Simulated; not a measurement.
# Where W_Ga puts its levels in the gap of GaN (F-43m), part 2 of 2

Charge states of W_Ga in GaN (F-43m), set against the band edges. Model: a cell of 54 host atoms with 1 Ga taken out and 1 W put in.

Place-levels on r2SCAN runs: charge-transition levels and formation energies with image-charge correction and potential alignment at the atomic sites; PAW set soft_1.

So far: The structure; What was run first.

**3. place-levels, r2SCAN**

A charged cell interacts with its images and the background, and its potential has another zero than the host's. place-levels removes the first by a point-charge model, screened by the static dielectric constant since the ions have relaxed around the charge, and the second by comparing potentials at atoms far from the defect.

The host is a run of the defect-free crystal in the same cutoffs, grids and k-points, so that basis and sampling errors cancel in part in the differences. The host is run in a cell of 2 atoms on a matching mesh. Its band edges are searched through the zone by a band path, so the gap is smaller than, or equal to, that on the mesh. Chemical potentials are energies per atom of Ga (alpha-Ga (Cmce)) and W (bcc), run with the same functional and cutoff.

Input file levels.point.yaml:

```yaml
host:
  run: host.point.run
states: [qm1.point.run, qm1_M4.point.run, qm1_M2.point.run, q0_M1.point.run, q0_M3.point.run, qp1.point.run, qp1_M2.point.run, qp2_M1.point.run]
geometry_from:
  qm1.point.run: qm1.relax.run
  qm1_M4.point.run: qm1_M4.relax.run
  qm1_M2.point.run: qm1_M2.relax.run
  q0_M1.point.run: q0_M1.relax.run
  q0_M3.point.run: q0_M3.relax.run
  qp1.point.run: qp1.relax_smeared.run
  qp1_M2.point.run: qp1_M2.relax.run
  qp2_M1.point.run: qp2_M1.relax.run
  host.point.run: host.relax.run
chemical_potentials:
  Ga:
    energy: -3790.270342
    dataset: <sha256 of the dataset>
  W:
    energy: -10398.256653
    dataset: <sha256 of the dataset>
epsilon: 6.0
static_epsilon: 10.56
vertical:
  - { from: qm1.point.run, to: qm1.point_neutral.run }
  - { from: qm1_M4.point.run, to: qm1_M4.point_neutral.run }
  - { from: qm1_M2.point.run, to: qm1_M2.point_neutral.run }
  - { from: qp1.point.run, to: qp1.point_neutral.run }
  - { from: qp1_M2.point.run, to: qp1_M2.point_neutral.run }
  - { from: qp2_M1.point.run, to: qp2_M1.point_neutral.run }
```

Started as:

```bash
$ dft place-levels levels.point.yaml -- --threads 4 --pin off --max-ram 15073MiB
```

What it wrote:

```text
[... repeated set-up lines and file paths are left out, and long positions are rounded to six places ...]
(+2/+1) 1.403 eV above the valence edge, 0.765 eV under the conduction edge
(+1/0) 2.245 eV above the valence edge (+2.953 eV without the band-filling correction), in the conduction band
(0/-1) 2.725 eV above the valence edge (+3.338 eV without the band-filling correction), in the conduction band
formation energy of charge +2: +0.133 eV with the Fermi level at the valence edge
formation energy of charge +1: +1.536 eV with the Fermi level at the valence edge
formation energy of charge 0: +3.781 eV with the Fermi level at the valence edge
formation energy of charge -1: +6.507 eV with the Fermi level at the valence edge
vertical -1 to 0: no energy, since no alignment is typed
  the change from vertical[0].from (qm1.point.run) to vertical[0].to (qm1.point_neutral.run): by its spins about the atoms it stands at 0.277 0.676 0.714, with an rms radius of about 2.1 Å (1.2 1.1 1.3 Å across the planes of the cell's vectors); [...]
vertical -1 to 0: no energy, since no alignment is typed
  the change from vertical[1].from (qm1_M4.point.run) to vertical[1].to (qm1_M4.point_neutral.run): by its potential at epsilon 6 it stands at 0.363 0.697 0.699, with an rms radius of about 2.8 Å (1.6 1.6 1.6 Å across the planes of the cell's vectors); [...]
vertical -1 to 0: no energy, since no alignment is typed
  the change from vertical[2].from (qm1_M2.point.run) to vertical[2].to (qm1_M2.point_neutral.run): by its spins about the atoms it stands at 0.352 0.684 0.672, with an rms radius of about 2.4 Å (1.3 1.3 1.5 Å across the planes of the cell's vectors); [...]
vertical +1 to 0: no energy, since no alignment is typed
  the change from vertical[3].from (qp1.point.run) to vertical[3].to (qp1.point_neutral.run): by its spins about the atoms it stands at 0.341 0.675 0.682, with an rms radius of about 1.8 Å (1.1 1.1 1.0 Å across the planes of the cell's vectors); [...]
vertical +1 to 0: no energy, since no alignment is typed
  the change from vertical[4].from (qp1_M2.point.run) to vertical[4].to (qp1_M2.point_neutral.run): by its potential at epsilon 6 it stands at 0.381 0.714 0.715, with an rms radius of about 3.5 Å (2.0 2.0 2.0 Å across the planes of the cell's vectors); [...]
vertical +2 to 0: no energy, since no alignment is typed
  the change from vertical[5].from (qp2_M1.point.run) to vertical[5].to (qp2_M1.point_neutral.run): by its potential at epsilon 6 it stands at 0.365 0.700 0.700, with an rms radius of about 2.9 Å (1.7 1.7 1.7 Å across the planes of the cell's vectors); [...]
  edges by r2scan, gap 2.168 eV; the host is sampled to repeats of 19.08 Å
  the defect's cells are sampled to repeats of 19.08 Å, like sampling
  charge +2: -119388.9109 eV with its correction of +1.388 eV, at epsilon 10.56, aligned at sites: +0.2308 eV, mean over 19 atomic sites at or beyond 4.77 Å from the defect at [0.3333, 0.6667, 0.6667], with +0.000000 for the charge's moments and without [...]
  charge +1: -119378.0583 eV with its correction of +0.486 eV, at epsilon 10.56, aligned at sites: +0.2539 eV, mean over 19 atomic sites at or beyond 4.77 Å from the defect at [0.3333, 0.6667, 0.6667], with +0.000000 for the charge's moments and without [...]
  charge 0: +0.000 eV for its dipole among its images, +0.000 omitted
  charge -1: -119352.8678 eV with its correction of -0.123 eV, at epsilon 10.56, aligned at sites: +0.3548 eV, mean over 19 atomic sites at or beyond 4.77 Å from the defect at [0.3333, 0.6667, 0.6667], with +0.000000 for the charge's moments and without [...]
  charge +1: states[5] (qp1.point.run) stands 0.809 eV higher, with a moment of 0.00 μB against 2.00
  states[5] (qp1.point.run): levels filled in part (TS 0.012 eV): its energy is of no whole electron's
  charge 0: states[3] (q0_M1.point.run) stands 0.099 eV higher, with a moment of 1.00 μB against 3.00
  charge -1: states[2] (qm1_M2.point.run) stands 0.081 eV higher, with a moment of 2.00 μB against 4.00
  charge -1: states[0] (qm1.point.run) stands 0.375 eV higher, with a moment of 0.00 μB against 4.00
  of states[7] (qp2_M1.point.run): it parts from the run at its places by a charge that spreads by about 1.7 Å along one vector (1.3 Å or more is wide), by its potential at epsilon 6, taken for that of held ions (one typed too small widens it), where the cell [...]
  of states[6] (qp1_M2.point.run): it parts from the run at its places by a charge that spreads by about 2 Å along one vector (1.3 Å or more is wide), by its potential at epsilon 6, taken for that of held ions (one typed too small widens it), where the cell [...]
  of states[4] (q0_M3.point.run): a band-filling correction moves a carrier to the host's band edge, which changes its energy by -0.708 eV; [...]
  of states[1] (qm1_M4.point.run): it parts from the run at its places by a charge that spreads by about 1.6 Å along one vector (1.3 Å or more is wide), by its potential at epsilon 6, taken for that of held ions (one typed too small widens it), where the cell [...]
  of states[5] (qp1.point.run): its alignment with the host at atomic sites is doubtful: the mean over the far sites moves by -0.1008 eV from their farther parts to their nearer, more than 0.05 eV. [...]
  of states[3] (q0_M1.point.run): its moments are held at its close (magnetization.spin_locking), by a field of 0.049 eV a Bohr magneton, and its energy and levels are of the state that this holds: a run that lets them go can end lower; [...]
  of states[2] (qm1_M2.point.run): it parts from the run at its places by a charge that spreads by about 1.5 Å along one vector (1.3 Å or more is wide), by the spins about the atoms, where the cell does not tell a trapped carrier from a band state. [...]
  of states[0] (qm1.point.run): its alignment with the host at atomic sites is doubtful: the mean over the far sites moves by +0.0691 eV from their farther parts to their nearer, more than 0.05 eV. [...]
  of vertical[0].to (qm1.point_neutral.run): stability_check_not_made
  of vertical[1].from (qm1_M4.point.run): its moments are held at its close (magnetization.spin_locking), by a field of 0.222 eV a Bohr magneton, and its energy and levels are of the state that this holds: a run that lets them go can end lower; [...]
  of vertical[1].to (qm1_M4.point_neutral.run): stability_check_not_made
  of vertical[2].from (qm1_M2.point.run): stability_check_not_made; [...]
  of vertical[2].to (qm1_M2.point_neutral.run): stability_check_not_made
  vertical[3].from (qp1.point.run): levels filled in part (TS 0.012 eV): its energy is of no whole electron's
  of vertical[3].to (qp1.point_neutral.run): its moments are held at its close (magnetization.spin_locking), by a field of 0.150 eV a Bohr magneton, and its energy and levels are of the state that this holds: a run that lets them go can end lower; [...]
  of vertical[4].from (qp1_M2.point.run): stability_check_not_made; [...]
  of vertical[4].to (qp1_M2.point_neutral.run): its moments are held at its close (magnetization.spin_locking), by a field of 0.379 eV a Bohr magneton, and its energy and levels are of the state that this holds: a run that lets them go can end lower; [...]
  of vertical[5].from (qp2_M1.point.run): stability_check_not_made; [...]
  vertical[5].to (qp2_M1.point_neutral.run): levels filled in part (TS 0.003 eV): its energy is of no whole electron's
  of vertical[5].to (qp2_M1.point_neutral.run): its moments are held at its close (magnetization.spin_locking), by a field of 0.441 eV a Bohr magneton, and its energy and levels are of the state that this holds: a run that lets them go can end lower; [...]
```

Wall time 0.75 s (4 threads of Arm Neoverse V2, shared host).

Levels between the charges placed, in eV above the valence top:

|  | gap (eV) | (+2/+1) | (+1/0) | (0/−1) |
| --- | --- | --- | --- | --- |
| r2SCAN | 2.17 | 1.40 | 2.25 | 2.73 |

Corrections by state:

| charge | moment (μB) | image terms and alignment (eV) | band filling (eV) | ε used | over the lowest of its charge, as the program ranks them, band filling apart (eV) |
| --- | --- | --- | --- | --- | --- |
| +2 | 1.0 | 1.388 | - | 10.56 | 0.000 |
| +1 | 2.0 | 0.486 | - | 10.56 | 0.000 |
| 0 | 3.0 | 0.000 | -0.708 | - | 0.000 |
| −1 | 4.0 | -0.123 | -1.321 | 10.56 | 0.000 |
| +1 | 0.0 | 0.482 | - | 10.56 | 0.809 |
| 0 | 1.0 | 0.000 | - | - | 0.099 |
| −1 | 2.0 | -0.109 | - | 10.56 | 0.081 |
| −1 | 0.0 | -0.102 | - | 10.56 | 0.375 |

The charged structures listed were also run neutral, and place-levels reads from each pair, by the potential or the spins, how wide the charge is by which they differ; that can be the carrier of either run.

| charge | rms radius (Å) | spread where it is widest against the cell (Å) | wide from (Å) | reading |
| --- | --- | --- | --- | --- |
| +2 | 2.9 | 1.66 | 1.35 | wide |
| +1 | 3.5 | 2.01 | 1.35 | wide |
| −1 | 2.8 | 1.62 | 1.35 | wide |

The neutral runs of these pairs need not share the spin of the lowest neutral state, and very wide values only mean spread over the cell.

From the program's caveats on the states, each cut to its opening words:

- charge +2 (1 μB): it parts from the run at its places by a charge that spreads by about 1.7 Å along one vector (1.3 Å or more is wide), by its potential at epsilon 6, taken for [...]
- charge +2 (1 μB): its alignment with the host at atomic sites is doubtful: the mean over the far sites moves by -0.1789 eV from their farther parts to their nearer, more than [...]
- charge +2 (1 μB), +1 (2 μB), 0 (3 μB), −1 (4 μB), 0 (1 μB), −1 (2 μB): flagged: stability check not made
- charge +1 (2 μB): it parts from the run at its places by a charge that spreads by about 2 Å along one vector (1.3 Å or more is wide), by its potential at epsilon 6, taken for [...]
- charge +1 (2 μB): its alignment with the host at atomic sites is doubtful: the mean over the far sites moves by -0.0793 eV from their farther parts to their nearer, more than [...]
- charge 0 (3 μB): a band-filling correction moves a carrier to the host's band edge, which changes its energy by -0.708 eV
- charge 0 (3 μB): its moments are held at its close (magnetization.spin_locking), by a field of 0.189 eV a Bohr magneton, and its energy and levels are of the state that this [...]
- charge −1 (4 μB): it parts from the run at its places by a charge that spreads by about 1.6 Å along one vector (1.3 Å or more is wide), by its potential at epsilon 6, taken for [...]
- charge −1 (4 μB): a band-filling correction moves a carrier to the host's band edge, which changes its energy by -1.321 eV
- charge −1 (4 μB): its alignment with the host at atomic sites is doubtful: the mean over the far sites moves by +0.0988 eV from their farther parts to their nearer, more than [...]
- charge −1 (4 μB): its moments are held at its close (magnetization.spin_locking), by a field of 0.222 eV a Bohr magneton, and its energy and levels are of the state that this [...]
- charge +1: its alignment with the host at atomic sites is doubtful: the mean over the far sites moves by -0.1008 eV from their farther parts to their nearer, more than [...]
- charge 0 (1 μB): its moments are held at its close (magnetization.spin_locking), by a field of 0.049 eV a Bohr magneton, and its energy and levels are of the state that this [...]
- charge −1 (2 μB): it parts from the run at its places by a charge that spreads by about 1.5 Å along one vector (1.3 Å or more is wide), by the spins about the atoms, where the [...]

The host's formation energy from the elements is -0.646 eV per atom; it sets how far the chemical potentials can move.

Limit set by the element alone; other compounds of these elements are not counted. Chemical potentials from the elements' reference states: Ga 0.00 eV, N -1.29 eV, W 0.00 eV. Formation energy by charge state (Ga-rich; gap 2.17 eV):

| charge | at valence top (eV) | at conduction bottom (eV) | correction included (eV) |
| --- | --- | --- | --- |
| +2 | 0.13 | 4.47 | 1.39 |
| +1 | 1.54 | 3.70 | 0.49 |
| 0 | 3.78 | 3.78 | -0.71 |
| −1 | 6.51 | 4.34 | -1.44 |

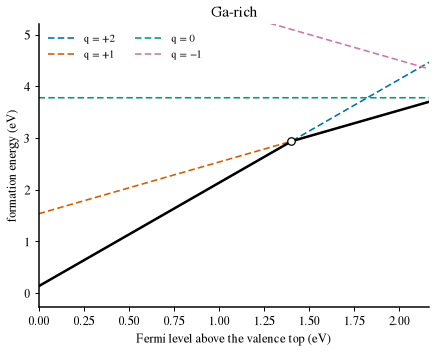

Formation energy against Fermi level; the thick line follows the lowest charge state and circles mark the transition levels.

Limit set by the element alone; other compounds of these elements are not counted. Chemical potentials from the elements' reference states: N 0.00 eV, Ga -1.29 eV, W 0.00 eV. Formation energy by charge state (N-rich; gap 2.17 eV):

| charge | at valence top (eV) | at conduction bottom (eV) | correction included (eV) |
| --- | --- | --- | --- |
| +2 | -1.16 | 3.18 | 1.39 |
| +1 | 0.24 | 2.41 | 0.49 |
| 0 | 2.49 | 2.49 | -0.71 |
| −1 | 5.22 | 3.05 | -1.44 |

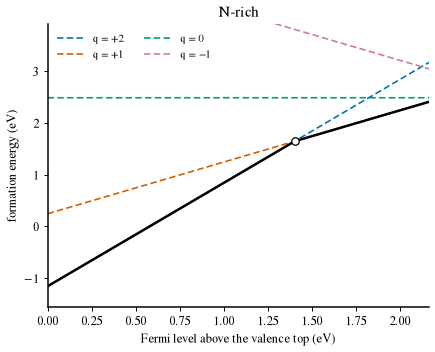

Formation energy against Fermi level; the thick line follows the lowest charge state and circles mark the transition levels.

Charge transition levels, in eV, zero at the valence-band top of the host:

|  | conduction bottom | valence top |
| --- | --- | --- |
| W_Ga | 2.17 | 0.00 |

|  | level | energy (eV) |
| --- | --- | --- |
| W_Ga | (+2/+1) | 1.40 |
| W_Ga | (+1/0) | 2.25 |

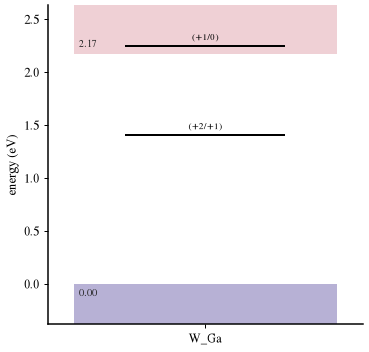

Charge transition levels. Shaded: valence and conduction bands.

**4. Summary of results**

* gap of the host: 2.17 eV (r2SCAN)
* level (plus 2/plus 1): 1.40 eV above the valence top
* level (plus 1/0): 2.25 eV above the valence top, past the conduction bottom (2.95 eV above the valence top without the band-filling term)
* level (0/minus 1): 2.73 eV above the valence top, past the conduction bottom (3.34 eV above the valence top without the band-filling term)
* lowest of the charges placed, just above the valence top (0.02 eV): +2
* lowest of the charges placed, just below the conduction bottom (0.02 eV): +1
* lowest formation energy at mid-gap of the charges run, Ga-rich: 2.30 eV
* lowest formation energy at mid-gap of the charges run, N-rich: 1.01 eV

**Reading.** Of the charges placed (−1, 0, +1 and +2), the lowest changes at 1.40 eV (+2/+1) above the valence top, in a gap of 2.17 eV. (+2/+1) lies nearer to a band edge than the share of the finite-size correction in it (0.90 eV), and that correction holds for a localised charge alone. Charges above +2 were not placed, so these runs say nothing of levels that involve them. States placed: +2 at 1 μB; +1 at 2 μB and 0 μB; 0 at 3 μB and 1 μB; −1 at 4 μB, 2 μB and 0 μB. Other spin states or structures, where not listed, weren't placed. The program finds carriers beyond a band edge of the host and adds a band-filling term at charge −1 (-1.32 eV) and 0 (-0.71 eV); steps to such a charge show no bound level, and a defect level inside a band would be read the same way. W is taken at its element; compounds, which aren't counted here, bound the chemical potentials and would shift these formation energies. The program doubts the alignment of potentials for at least one state, a sign that the cell is small. Keep in mind: r2SCAN makes the gap too small and tends to spread out bound carriers; where a gas molecule sets a chemical potential or the host's formation energy, its binding is uncorrected; spin–orbit coupling, which can matter with heavy atoms, is left out.

[Logs are printed without paths, hosts, clocks, repeated set-up lines and the standing remarks that a program may print on its own settings, such as how far it seeks lower states.]

[Hosts, paths, dates, database ids (printed as entryN), source tags and the programs' standing remarks are cut or masked in the printed files.]

[Where a table of states has a column of steps, it counts the stored structures, which are thinned; the runs took as many ionic steps or more.]

[A defect's name tells the site on which it was built; relaxed atoms can leave that site.]

[For some hosts the program warned that the k-mesh of the response run may be too coarse for force constants and the static dielectric constant; such warnings are not shown here.]
